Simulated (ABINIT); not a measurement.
# CsH (Pm-3m): G0W0 in ABINIT against the exchange cutoff, part 2 of 2

How does the gap of CsH (Pm-3m) converge in the exchange cutoff?

ABINIT 10.8.3; LDA and many-body steps on it, plane waves. Known limits of the many-body steps: not at the basis limit; no spin-orbit coupling; coarse k mesh.

So far. Step 2 (Screening, 4×4×4 mesh, 27 bands, screening to 106.1 eV): Local fields lower ε∞ by 12 %. On a Γ-centred mesh this coarse the value itself is usually too large, while a short band sum pulls it down.

## Step 5: 12.4 Ha

Level of this step: G0W0 on LDA, plane waves, norm-conserving pseudopotentials (ABINIT).

The self-energy is evaluated for the states that the input lists, and the levels follow from it, in one-shot runs by the linearised quasiparticle equation.

Contents of run.abi:

```
acell 3*1.0 Angstrom
rprim 
  3.818408540000 0.000000000000 0.000000000000
  0.000000000000 3.818408540000 0.000000000000
  0.000000000000 0.000000000000 3.818408540000
ntypat 2
znucl 55 1
natom 2
typat 1 2
xred 
  0.000000000000 0.000000000000 0.000000000000
  0.500000000000 0.500000000000 0.500000000000
pp_dirpath "pseudos"
pseudos "Cs.upf, H.upf"
ecut 31
ngkpt 4 4 4
nshiftk 1
shiftk 0 0 0
kptopt 1
chksymbreak 0
istwfk *1
occopt 1
irdwfk 1
optdriver 4
nband 27
gwcalctyp 0
ecutsigx 12.4
symsigma 1
nkptgw 3
kptgw 
  0.5000000000 0.5000000000 0.5000000000
  0.5000000000 0.0000000000 0.0000000000
  0.0000000000 0.0000000000 0.0000000000
bdgw 
  2 8
  3 7
  2 7
ecuteps 3.9
irdscr 1
ppmodel 1
indata_prefix "in"
outdata_prefix "out"
tmpdata_prefix "tmp"
```

Command:

```bash
OMP_NUM_THREADS=1 mpirun -n 4 abinit run.abi > log
```

The program printed:

```text
.Version 10.8.3 of ABINIT. v10.8.2 released Aug 2026.

 Symmetries : space group Pm -3 m (#221); Bravais cP (primitive cubic)
[... echo of the input left out ...]
== DATASET  1 ==================================================================
-   mpi_nproc: 4, omp_nthreads: 1 (-1 if OMP is not activated)

--- !DatasetInfo
iteration_state: {dtset: 1, }
dimensions: {natom: 2, nkpt: 10, mband: 27, nsppol: 1, nspinor: 1, nspden: 1, mpw: 3136, }
cutoff_energies: {ecut:  31.0, pawecutdg:  -1.0, }
[...]
Band     E0 <VxcDFT>   SigX SigC(E0)      Z dSigC/dE  Sig(E)    E-E0       E
[...]
6   5.759  -8.498  -3.789  -3.040   0.824  -0.214  -7.123   1.375   7.133
        7   5.759  -8.498  -3.789  -3.040   0.824  -0.214  -7.123   1.375   7.133

== END DATASET(S) ==============================================================
================================================================================

 -outvars: echo values of variables after computation  --------
           etotal      0.0000000000E+00
            nband          27
             nkpt          10
          spgroup         221
 [... the other variables as echoed above ...]

 Calculation completed.
```

Wall time 3.5 s (4 MPI ranks of Arm Neoverse V2, shared host); peak memory 0.46 GiB; 14 s of CPU time.

This step gave:

```yaml
g0w0_gap_on_the_points_computed: 4.237 eV
starting_gap_on_the_mesh: 2.297 eV
k_of_the_valence_top: 0.5, 0.5, 0.5
k_of_the_conduction_bottom: 0.5, 0, 0
least_direct_g0w0_gap_on_the_computed_points: 4.369 eV
```

The gap on the mesh goes from 2.30 eV to 4.24 eV, a correction of +1.94 eV.

## Step 6: 21.7 Ha

run.abi: that of step 5 with these lines changed.

```diff
@@ -26,3 +26,3 @@
 gwcalctyp 0
-ecutsigx 12.4
+ecutsigx 21.7
 symsigma 1
```

The program printed:

```text
.Version 10.8.3 of ABINIT. v10.8.2 released Aug 2026.

 Symmetries : space group Pm -3 m (#221); Bravais cP (primitive cubic)
[... echo of the input left out ...]
== DATASET  1 ==================================================================
-   mpi_nproc: 4, omp_nthreads: 1 (-1 if OMP is not activated)

--- !DatasetInfo
iteration_state: {dtset: 1, }
dimensions: {natom: 2, nkpt: 10, mband: 27, nsppol: 1, nspinor: 1, nspden: 1, mpw: 3136, }
cutoff_energies: {ecut:  31.0, pawecutdg:  -1.0, }
[...]
Band     E0 <VxcDFT>   SigX SigC(E0)      Z dSigC/dE  Sig(E)    E-E0       E
[...]
6   5.759  -8.498  -3.789  -3.040   0.824  -0.214  -7.123   1.375   7.133
        7   5.759  -8.498  -3.789  -3.040   0.824  -0.214  -7.123   1.375   7.133

== END DATASET(S) ==============================================================
================================================================================

 -outvars: echo values of variables after computation  --------
           etotal      0.0000000000E+00
            nband          27
             nkpt          10
          spgroup         221
 [... the other variables as echoed above ...]

 Calculation completed.
```

Run time: 3.6 s. Hardware: 4 MPI ranks; peak memory 0.53 GiB.

Numbers from this step:

- G0W0 gap on the points computed: 4.237 eV
- starting gap on the mesh: 2.297 eV
- k of the valence top: 0.5, 0.5, 0.5
- k of the conduction bottom: 0.5, 0, 0
- least direct G0W0 gap on the computed points: 4.37 eV

Against the run before, the gap moves by +0.000 eV.

## Step 7: 31 Ha

run.abi: that of step 6 with these lines changed.

```diff
@@ -26,3 +26,3 @@
 gwcalctyp 0
-ecutsigx 21.7
+ecutsigx 31
 symsigma 1
```

The program printed:

```text
.Version 10.8.3 of ABINIT. v10.8.2 released Aug 2026.

 Symmetries : space group Pm -3 m (#221); Bravais cP (primitive cubic)
[... echo of the input left out ...]
== DATASET  1 ==================================================================
-   mpi_nproc: 4, omp_nthreads: 1 (-1 if OMP is not activated)

--- !DatasetInfo
iteration_state: {dtset: 1, }
dimensions: {natom: 2, nkpt: 10, mband: 27, nsppol: 1, nspinor: 1, nspden: 1, mpw: 3136, }
cutoff_energies: {ecut:  31.0, pawecutdg:  -1.0, }
[...]
Band     E0 <VxcDFT>   SigX SigC(E0)      Z dSigC/dE  Sig(E)    E-E0       E
[...]
6   5.759  -8.498  -3.789  -3.040   0.824  -0.214  -7.123   1.375   7.133
        7   5.759  -8.498  -3.789  -3.040   0.824  -0.214  -7.123   1.375   7.133

== END DATASET(S) ==============================================================
================================================================================

 -outvars: echo values of variables after computation  --------
           etotal      0.0000000000E+00
            nband          27
             nkpt          10
          spgroup         221
 [... the other variables as echoed above ...]

 Calculation completed.
```

Run time: 3.7 s. Hardware: 4 MPI ranks; peak memory 0.58 GiB; 15 s of CPU time.

Numbers from this step:

```
G0W0 gap on the points computed              : 4.237 eV
starting gap on the mesh                     : 2.297 eV
k of the valence top                         : 0.5, 0.5, 0.5
k of the conduction bottom                   : 0.5, 0, 0
least direct G0W0 gap on the computed points : 4.37 eV
```

Against the run before, the gap moves by +0.000 eV.

## Step 8: The runs together

Times are wall times on 4 MPI ranks of Arm Neoverse V2, shared host, good to a factor of about two. A run's time includes the screening step that it read.

```
    run   mesh  bands  screening cutoff (eV)  DFT gap (eV)  gap on the mesh (eV)  direct (eV)  ε∞ used   time
 3.1 Ha  4×4×4     27                  106.1         2.297                 4.223        4.348     3.82  6.3 s
 6.2 Ha  4×4×4     27                  106.1         2.297                 4.233        4.359     3.82  7.1 s
12.4 Ha  4×4×4     27                  106.1         2.297                 4.237        4.369     3.82  7.1 s
21.7 Ha  4×4×4     27                  106.1         2.297                 4.237        4.370     3.82  7.3 s
  31 Ha  4×4×4     27                  106.1         2.297                 4.237        4.370     3.82  7.4 s
```

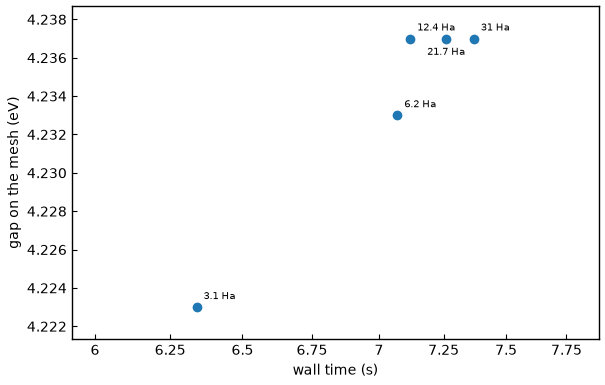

Result against wall time.

## Step 9: Outcome

| Item | Value |
| --- | --- |
| 3.1 Ha | 4.223 eV |
| 6.2 Ha | 4.233 eV |
| 12.4 Ha | 4.237 eV |
| 21.7 Ha | 4.237 eV |
| 31 Ha | 4.237 eV |
| known limits | not at the basis limit; no spin-orbit coupling; coarse k mesh |

In words: The setting moved: exchange cutoff. From 3.1 Ha to 31 Ha the gap moves by +0.01 eV. It holds to 0.03 eV from 3.1 Ha on. Bands and screening cutoff are coupled, so a series along one setting does not show full convergence. Below the screening cutoff the correlation part is cut too. Bands and cutoff are finite, so the gap is not at the basis limit. The miss can reach some tenths of an eV and take either sign; the mesh is an error of its own. In the G0W0 runs levels were corrected at 3 k points alone, so a gap called «on the mesh» is the least over those, and an edge elsewhere would be missed. The 4×4×4 mesh is coarse for this cell, which bears on the long-range parts of exchange and screening. The many-body steps are scalar-relativistic: spin-orbit coupling is not in them.

[Paths, hosts, dates, memory and timing lines, banners, echoed tables and standing remarks are left out of the program output.]

[Logs are printed without paths, hosts, clocks, repeated set-up lines and the standing remarks that a program may print on its own settings, such as how far it seeks lower states.]

[Runs of the session that timed out or met a known fault of the program may be left out.]

[Hosts, paths, dates, database ids (printed as entryN), source tags and the programs' standing remarks are cut or masked in the printed files.]

[G0W0 gaps are taken among the corrected bands and points alone; a level outside them can change the order at an edge.]

[Where the unnamed code stands beside ABINIT at settings called matched, ABINIT's density can come from a denser mesh and the files from another edition; pairs whose starting gaps differed by over 0.03 eV were left out, so agreement reads better than it is.]
